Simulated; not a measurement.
# AlNH₃+ (triplet): correlated methods under varied settings

Aim: run AlNH₃+ (triplet) at one geometry under a spread of methods and options, and see what each costs and gives.

Program: an electronic-structure code, Gaussian basis. Level of theory: the settings change from run to run. These are calculated values, not measurements.

25 further runs of the same task are left out: 4 for a known fault of the program, 8 that didn't finish, 13 set aside as unsound or not needed.

**1. What is computed**

The geometry is a PBE0/def2-TZVP stationary point (not a proven minimum) of the parent state, kept for this charge and spin.

5 atoms, charge 1, spin multiplicity 3.

Atoms are counted from 1 here; the program's logs count them from 0.

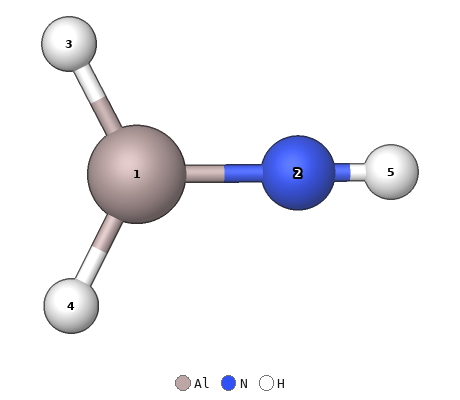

The structure; aluminium light grey, nitrogen blue, hydrogen white; atoms are numbered from 1 in the order of the file.

**2. MP2 on UHF/cc-pVDZ**

File in.yaml:

```yaml
crystal:
  periodic: [false, false, false]
  atoms:
    - {symbol: Al, position_ang: [0.000000, 0.000000, 0.585096]}
    - {symbol: N, position_ang: [0.000000, 0.000000, -1.159176]}
    - {symbol: H, position_ang: [0.000000, 1.407264, 1.304973]}
    - {symbol: H, position_ang: [0.000000, -1.407264, 1.304973]}
    - {symbol: H, position_ang: [0.000000, 0.000000, -2.164038]}
basis:
  gaussian: {orbitals: cc-pVDZ}
total_charge: 1
magnetization: {spin_polarized: true, initial_magnetization: 2}
correlation: {method: mp2, electrons: valence}
```

Started as:

```sh
$ dft run in.yaml --threads 1 --pin off --events-out ev --progress --plain --max-ram 2393MiB
```

The log of the run:

```text
Functional definition: HF
  name "HF"
  cite "Fock, Z. Phys. 61, 126 (1930) doi:10.1007/BF01340294"
  parent pbe
  exchange = exact_x
  correlation = 0
446 factors; integrals over basis functions are off by at most 1.4e-3 eV
mean field evaluation 1: about -8095.8734 eV, gradient 3.0e1 eV
mean field evaluation 2: about -8095.8745 eV, gradient 3.0e1 eV
mean field evaluation 4: about -8101.5579 eV, gradient 4.6e0 eV
mean field evaluation 8: about -8102.7189 eV, gradient 4.3e-1 eV
mean field evaluation 16: about -8102.5924 eV, gradient 3.9e0 eV
mean field -8102.72181679 eV, -297.7695345448 hartree, gradient 8.8e-7 eV, S^2 2.019116; 1 other end points of the search recorded, 0 dependent functions left out
6 core orbitals not correlated: weight in the atoms' cores, before any rotation towards them, 1.000 or more for the frozen orbitals, at most 0.000 for the correlated occupied ones
reference -8102.72181679 eV, -297.7695345448 hartree; 6, 4 occupied and 35, 37 virtual orbitals, 446 factors
second order -4.28872688 eV of doubles, -0.00000000 eV of singles
Total energy: -8107.01054367 eV, -297.9271423506 hartree
```

Wall time 0.39 s (1 thread of Arm Neoverse V1, shared host).

From the report: ⟨S²⟩ of the determinant 2.019 (pure triplet: 2.00).

**3. MP2 on UHF/def2-mTZVP**

in.yaml: that of step 2 with these lines changed.

```diff
@@ -9,5 +9,6 @@
 basis:
-  gaussian: {orbitals: cc-pVDZ}
+  gaussian: {orbitals: def2-mTZVP}
 total_charge: 1
 magnetization: {spin_polarized: true, initial_magnetization: 2}
-correlation: {method: mp2, electrons: valence}
+correlation: {method: mp2, electrons: outside_noble_gas}
+output: {forces: true}
```

Launched as before.

The log of the run, shortened:

```text
Functional definition: HF
  name "HF"
  cite "Fock, Z. Phys. 61, 126 (1930) doi:10.1007/BF01340294"
  parent pbe
[...]
456 factors; integrals over basis functions are off by at most 1.1e-3 eV
[...]
mean field -8103.22520239 eV, -297.7880336245 hartree, gradient 1.7e-6 eV, S^2 2.019707; 1 other end points of the search recorded, 0 dependent functions left out
6 core orbitals not correlated: weight in the atoms' cores, before any rotation towards them, 1.000 or more for the frozen orbitals, at most 0.000 for the correlated occupied ones
reference -8103.22520239 eV, -297.7880336245 hartree; 6, 4 occupied and 38, 40 virtual orbitals, 456 factors
second order -3.94457823 eV of doubles, -0.00000000 eV of singles
[...]
Total energy: -8107.16978062 eV, -297.9329942009 hartree
Atom 0 at     0.000000     0.000000     0.585096 Å, force    -0.000000     0.000000     5.544198 eV/Å
Atom 1 at     0.000000     0.000000    -1.159176 Å, force     0.000000     0.000000    -3.332397 eV/Å
Atom 2 at     0.000000     1.407264     1.304973 Å, force     0.000000    -0.064991    -0.563867 eV/Å
Atom 3 at     0.000000    -1.407264     1.304973 Å, force     0.000000     0.064991    -0.563867 eV/Å
Atom 4 at     0.000000     0.000000    -2.164038 Å, force    -0.000000    -0.000000    -1.084067 eV/Å
Dipole moment:     0.000000    -0.000000    -0.761101 e Å
```

It took 0.72 s on 1 thread of Arm Neoverse V1, shared host.

From the report: ⟨S²⟩ of the determinant 2.020 (pure triplet: 2.00).

**4. NEVPT2(8,5)/def2-SVP**

in.yaml: that of step 3 with these lines changed.

```diff
@@ -9,6 +9,5 @@
 basis:
-  gaussian: {orbitals: def2-mTZVP}
+  gaussian: {orbitals: def2-SVP, point_charges: [{charge: -1.00, position_ang: [3.478, 0.401, 0.295]}]}
 total_charge: 1
-magnetization: {spin_polarized: true, initial_magnetization: 2}
-correlation: {method: mp2, electrons: outside_noble_gas}
-output: {forces: true}
+magnetization: {spin_polarized: false, initial_magnetization: 2}
+correlation: {method: sc_nevpt2, electrons: outside_noble_gas, active_space: {window: {electrons: 8, orbitals: 5}, states: [{multiplicity: 3, weights: [0.5, 1]}]}}
```

Launched as before.

The log of the run, shortened:

```text
Functional definition: HF
  name "HF"
  cite "Fock, Z. Phys. 61, 126 (1930) doi:10.1007/BF01340294"
  parent pbe
[...]
804 factors; integrals over basis functions are off by at most 2.3e-7 eV
[...]
mean field -8103.34866859 eV, -297.7925709237 hartree, gradient 6.7e-6 eV, S^2 2.000000; 2 other end points of the search recorded, 0 dependent functions left out
reference -8103.34866859 eV, -297.7925709237 hartree; 12, 10 occupied and 35, 37 virtual orbitals, 804 factors
state -8101.62780475 eV, -297.7293303440 hartree
state -8100.57007719 eV, -297.6904595732 hartree
state -8101.62780475 eV, -297.7293303440 hartree; corrected -8107.43125512 eV, -297.9426032115 hartree
state -8100.57007719 eV, -297.6904595732 hartree; corrected -8105.48645946 eV, -297.8711332891 hartree
Total energy: -8106.13472468 eV, -297.8949565966 hartree
```

Run time: 1.3 s. Hardware: 1 thread of Arm Neoverse V1, shared host.

From the report: 25 determinants; active occupations (of the averaged states) 2.00, 2.00, 1.67, 1.33, 1.00.

**5. CCSD on UHF/STO-3G**

File in.yaml:

```yaml
crystal:
  periodic: [false, false, false]
  atoms:
    - {symbol: Al, position_ang: [0.000000, 0.000000, 0.585096]}
    - {symbol: N, position_ang: [0.000000, 0.000000, -1.159176]}
    - {symbol: H, position_ang: [0.000000, 1.407264, 1.304973]}
    - {symbol: H, position_ang: [0.000000, -1.407264, 1.304973]}
    - {symbol: H, position_ang: [0.000000, 0.000000, -2.164038]}
basis:
  gaussian: {orbitals: STO-3G}
total_charge: 1
magnetization: {spin_polarized: true, initial_magnetization: 2}
correlation: {method: ccsd, electrons: valence}
```

Same command.

The log of the run, shortened:

```text
Functional definition: HF
  name "HF"
  cite "Fock, Z. Phys. 61, 126 (1930) doi:10.1007/BF01340294"
  parent pbe
[...]
194 factors; integrals over basis functions are off by at most 4.3e-5 eV
[...]
mean field -8007.55754040 eV, -294.2723118922 hartree, gradient 2.9e-6 eV, S^2 2.019305; 2 other end points of the search recorded, 0 dependent functions left out
6 core orbitals not correlated: weight in the atoms' cores, before any rotation towards them, 0.999 or more for the frozen orbitals, at most 0.001 for the correlated occupied ones
reference -8007.55754040 eV, -294.2723118922 hartree; 6, 4 occupied and 5, 7 virtual orbitals, 194 factors
second order -1.26542222 eV of doubles, -0.00000000 eV of singles
cycle   1  -1.66038423 eV  change   -3.9e-1 eV  update   5.6e-2
[...]
cycle  11  -1.93513047 eV  change   -7.1e-6 eV  update   7.1e-6
Total energy: -8009.49267087 eV, -294.3434266254 hartree
```

Wall time 0.24 s (1 thread of Arm Neoverse V1, shared host).

From the report: ⟨S²⟩ of the determinant 2.019 (pure triplet: 2.00); correlation -1.9351 eV; T1 0.015; largest double amplitude 0.06.

**6. CCSDT on ROHF/6-31G**

in.yaml: that of step 5 with these lines changed.

```diff
@@ -9,5 +9,5 @@
 basis:
-  gaussian: {orbitals: STO-3G}
+  gaussian: {orbitals: 6-31G}
 total_charge: 1
-magnetization: {spin_polarized: true, initial_magnetization: 2}
-correlation: {method: ccsd, electrons: valence}
+magnetization: {spin_polarized: false, initial_magnetization: 2}
+correlation: {method: ccsdt, electrons: valence}
```

Launched as before.

The log of the run, shortened:

```text
Functional definition: HF
  name "HF"
  cite "Fock, Z. Phys. 61, 126 (1930) doi:10.1007/BF01340294"
  parent pbe
[...]
626 factors; integrals over basis functions are off by at most 1.8e-7 eV
[...]
mean field -8101.01413435 eV, -297.7067783729 hartree, gradient 2.7e-6 eV, S^2 2.000000; 4 other end points of the search recorded, 0 dependent functions left out
determinant -8101.01413435 eV, -297.7067783729 hartree, with singles and doubles -8104.29836208 eV, -297.8274715158 hartree
determinant -8098.19684695 eV, -297.6032449703 hartree, with singles and doubles -8102.28326065 eV, -297.7534179040 hartree
determinant -8098.03348680 eV, -297.5972415956 hartree, with singles and doubles -8102.32766386 eV, -297.7550496921 hartree
6 core orbitals not correlated: weight in the atoms' cores, before any rotation towards them, 1.000 or more for the frozen orbitals, at most 0.000 for the correlated occupied ones
reference -8101.01413435 eV, -297.7067783729 hartree; 6, 4 occupied and 16, 18 virtual orbitals, 626 factors
second order -2.37289428 eV of doubles, -0.09988418 eV of singles
cycle   1  -2.96059390 eV  change   -4.9e-1 eV  update   6.7e-2
[...]
cycle  16  -3.34894454 eV  change   -7.1e-8 eV  update   1.1e-6
Total energy: -8104.36307890 eV, -297.8298498149 hartree
```

Wall time 2.4 s (1 thread of Arm Neoverse V1, shared host).

From the report: correlation -3.3489 eV; T1 0.043; largest double amplitude 0.05.

**7. CCSD(T) on UHF/STO-3G**

in.yaml: that of step 6 with these lines changed.

```diff
@@ -9,5 +9,6 @@
 basis:
-  gaussian: {orbitals: 6-31G}
+  gaussian: {orbitals: STO-3G}
 total_charge: 1
-magnetization: {spin_polarized: false, initial_magnetization: 2}
-correlation: {method: ccsdt, electrons: valence}
+magnetization: {spin_polarized: true, initial_magnetization: 2}
+correlation: {method: ccsd_t, electrons: all}
+output: {forces: true}
```

Same command.

The log of the run, shortened:

```text
Functional definition: HF
  name "HF"
  cite "Fock, Z. Phys. 61, 126 (1930) doi:10.1007/BF01340294"
  parent pbe
[...]
194 factors; integrals over basis functions are off by at most 4.3e-5 eV
[...]
mean field -8007.55754040 eV, -294.2723118922 hartree, gradient 2.9e-6 eV, S^2 2.019305; 2 other end points of the search recorded, 0 dependent functions left out
reference -8007.55754040 eV, -294.2723118922 hartree; 12, 10 occupied and 5, 7 virtual orbitals, 194 factors
second order -1.47986531 eV of doubles, -0.00000000 eV of singles
cycle   1  -1.86373985 eV  change   -3.8e-1 eV  update   5.6e-2
[...]
cycle  13  -2.13870127 eV  change    1.7e-6 eV  update   1.2e-6
perturbative correction -0.02869182 eV, -0.0010544050 hartree
[...]
Total energy: -8009.72493349 eV, -294.3519621193 hartree
Atom 0 at     0.000000     0.000000     0.585096 Å, force     0.000000     0.000000     7.000438 eV/Å
Atom 1 at     0.000000     0.000000    -1.159176 Å, force    -0.000000    -0.000000    -0.179268 eV/Å
Atom 2 at     0.000000     1.407264     1.304973 Å, force    -0.000000    -1.248403    -1.247876 eV/Å
Atom 3 at     0.000000    -1.407264     1.304973 Å, force     0.000000     1.248403    -1.247876 eV/Å
Atom 4 at     0.000000     0.000000    -2.164038 Å, force    -0.000000     0.000000    -4.325417 eV/Å
Dipole moment:     0.000000     0.000000    -0.659629 e Å
```

Wall time 0.63 s (1 thread of Arm Neoverse V1, shared host).

From the report: ⟨S²⟩ of the determinant 2.019 (pure triplet: 2.00); correlation -2.1674 eV; T1 0.010; largest double amplitude 0.06.

**8. NEVPT2(8,5)/6-31G**

in.yaml: that of step 7 with these lines changed.

```diff
@@ -9,6 +9,6 @@
 basis:
-  gaussian: {orbitals: STO-3G}
+  gaussian: {orbitals: 6-31G}
 total_charge: 1
-magnetization: {spin_polarized: true, initial_magnetization: 2}
-correlation: {method: ccsd_t, electrons: all}
-output: {forces: true}
+magnetization: {spin_polarized: false, initial_magnetization: 2}
+hamiltonian: {pseudopotentials: {relativity: none}}
+correlation: {method: sc_nevpt2, electrons: outside_noble_gas, active_space: {window: {electrons: 8, orbitals: 5}}}
```

Launched as before.

The log of the run, shortened:

```text
Functional definition: HF
  name "HF"
  cite "Fock, Z. Phys. 61, 126 (1930) doi:10.1007/BF01340294"
  parent pbe
[...]
366 factors; integrals over basis functions are off by at most 2.5e-4 eV
[...]
mean field -8101.01393554 eV, -297.7067710666 hartree, gradient 2.2e-6 eV, S^2 2.000000; 3 other end points of the search recorded, 0 dependent functions left out
reference -8101.01393554 eV, -297.7067710666 hartree; 12, 10 occupied and 16, 18 virtual orbitals, 366 factors
state -8101.01393554 eV, -297.7067710666 hartree
state -8101.01393554 eV, -297.7067710666 hartree; corrected -8103.22422462 eV, -297.7879976922 hartree
WARN: 3 active orbitals are nearly empty or full. The corrections depend on them more than the energy does, and are more stable in an active space without them
Total energy: -8103.22422462 eV, -297.7879976922 hartree
```

It took 0.51 s on 1 thread of Arm Neoverse V1, shared host.

From the report: 4 determinants; active occupations 2.00, 2.00, 2.00, 1.00, 1.00. The report marks this result as in doubt.

**9. CASCI(2,3)/STO-3G**

in.yaml: that of step 8 with these lines changed.

```diff
@@ -9,6 +9,6 @@
 basis:
-  gaussian: {orbitals: 6-31G}
+  gaussian: {orbitals: STO-3G}
 total_charge: 1
 magnetization: {spin_polarized: false, initial_magnetization: 2}
-hamiltonian: {pseudopotentials: {relativity: none}}
-correlation: {method: sc_nevpt2, electrons: outside_noble_gas, active_space: {window: {electrons: 8, orbitals: 5}}}
+correlation: {active_space: {window: {electrons: 2, orbitals: 3}, fixed_orbitals: true, states: [{multiplicity: 3, weights: [1, 1, 1]}]}}
+accuracy: high
```

Launched as before.

The log of the run:

```text
Functional definition: HF
  name "HF"
  cite "Fock, Z. Phys. 61, 126 (1930) doi:10.1007/BF01340294"
  parent pbe
  exchange = exact_x
  correlation = 0
288 factors; integrals over basis functions are off by at most 2.3e-9 eV
mean field evaluation 1: about -8001.2115 eV, gradient 2.4e1 eV
mean field evaluation 2: about -8001.2198 eV, gradient 2.4e1 eV
mean field evaluation 4: about -8006.5530 eV, gradient 8.7e0 eV
mean field evaluation 8: about -8007.3439 eV, gradient 2.7e-1 eV
mean field evaluation 16: about -8007.2625 eV, gradient 4.5e0 eV
mean field -8007.34375759 eV, -294.2644555190 hartree, gradient 5.3e-8 eV, S^2 2.000000; 1 other end points of the search recorded, 0 dependent functions left out
reference -8007.34375759 eV, -294.2644555190 hartree; 12, 10 occupied and 5, 7 virtual orbitals, 288 factors
state -8007.34375759 eV, -294.2644555190 hartree
state -7989.36052594 eV, -293.6035839453 hartree
state -7988.61300455 eV, -293.5761130407 hartree
Total energy: -7995.10576269 eV, -293.8147175017 hartree
```

It took 0.12 s on 1 thread of Arm Neoverse V1, shared host.

From the report: 4 determinants; active occupations (of the averaged states) 0.67, 0.67, 0.67.

**10. BCCD(T) on UHF/STO-3G**

in.yaml: that of step 9 with these lines changed.

```diff
@@ -11,4 +11,4 @@
 total_charge: 1
-magnetization: {spin_polarized: false, initial_magnetization: 2}
-correlation: {active_space: {window: {electrons: 2, orbitals: 3}, fixed_orbitals: true, states: [{multiplicity: 3, weights: [1, 1, 1]}]}}
-accuracy: high
+magnetization: {spin_polarized: true, initial_magnetization: 2}
+correlation: {method: bccd_t, electrons: all}
+scf: {lower_state_search: off}
```

Launched as before.

The log of the run, shortened:

```text
Functional definition: HF
  name "HF"
  cite "Fock, Z. Phys. 61, 126 (1930) doi:10.1007/BF01340294"
  parent pbe
[...]
194 factors; integrals over basis functions are off by at most 4.3e-5 eV
[...]
mean field -8007.55754040 eV, -294.2723118922 hartree, gradient 2.9e-6 eV, S^2 2.019305; 0 other end points of the search recorded, 0 dependent functions left out
reference -8007.55754040 eV, -294.2723118922 hartree; 12, 10 occupied and 5, 7 virtual orbitals, 194 factors
second order -1.47986531 eV of doubles, -0.00000000 eV of singles
cycle   1  -1.87010137 eV  change   -3.9e-1 eV  update   5.6e-2
[...]
cycle  10  -2.13754766 eV  change   -9.5e-6 eV  update   1.6e-5
perturbative correction -0.03022413 eV, -0.0011107162 hartree
Total energy: -8009.72531219 eV, -294.3519760361 hartree
Checks for a lower state left out: stability, starts, cluster_reference, orbital_swaps, neighbouring_geometries, increment
```

It took 0.45 s on 1 thread of Arm Neoverse V1, shared host.

From the report: ⟨S²⟩ of the determinant 2.019 (pure triplet: 2.00); correlation -2.1678 eV; largest double amplitude 0.06.

**11. The runs in one table**

Where basis and cores are those of an earlier UCCSDT(Q)/cc-pVDZ run (-8108.1483 eV), and the state is the same kind, the miss against it is given. † marks a result that the program doubts.

| level | correlated | functions | energy (eV) | from UCCSDT(Q) (meV) | time |
| --- | --- | --- | --- | --- | --- |
| MP2 on UHF/cc-pVDZ | valence | 47 | -8107.0105 | 1137.7 | 0.39 s |
| MP2 on UHF/def2-mTZVP | outside noble gas | 50 | -8107.1698 |  | 0.72 s |
| NEVPT2(8,5)/def2-SVP (mean of several states, beside a point charge) | outside noble gas | 47 | -8106.1347 |  | 1.3 s |
| CCSD on UHF/STO-3G | valence | 17 | -8009.4927 |  | 0.24 s |
| CCSDT on ROHF/6-31G | valence | 28 | -8104.3631 |  | 2.4 s |
| CCSD(T) on UHF/STO-3G | all | 17 | -8009.7249 |  | 0.63 s |
| NEVPT2(8,5)/6-31G † | outside noble gas | 28 | -8103.2242 |  | 0.51 s |
| CASCI(2,3)/STO-3G (mean of several states) |  | 17 | -7995.1058 |  | 0.12 s |
| BCCD(T) on UHF/STO-3G | all | 17 | -8009.7253 |  | 0.45 s |

**12. Outcome**

```
quantity                                               value
    runs                                                   9
quickest  CASCI(2,3)/STO-3G (mean of several states), 0.12 s
 slowest                          CCSDT on ROHF/6-31G, 2.4 s
```

In words: Total energies in different bases, with other cores or another treatment of relativity can't be set against each other. CCSDT on ROHF/6-31G took 20 times as long as CASCI(2,3)/STO-3G (mean of several states); the jobs differ in more than the method.
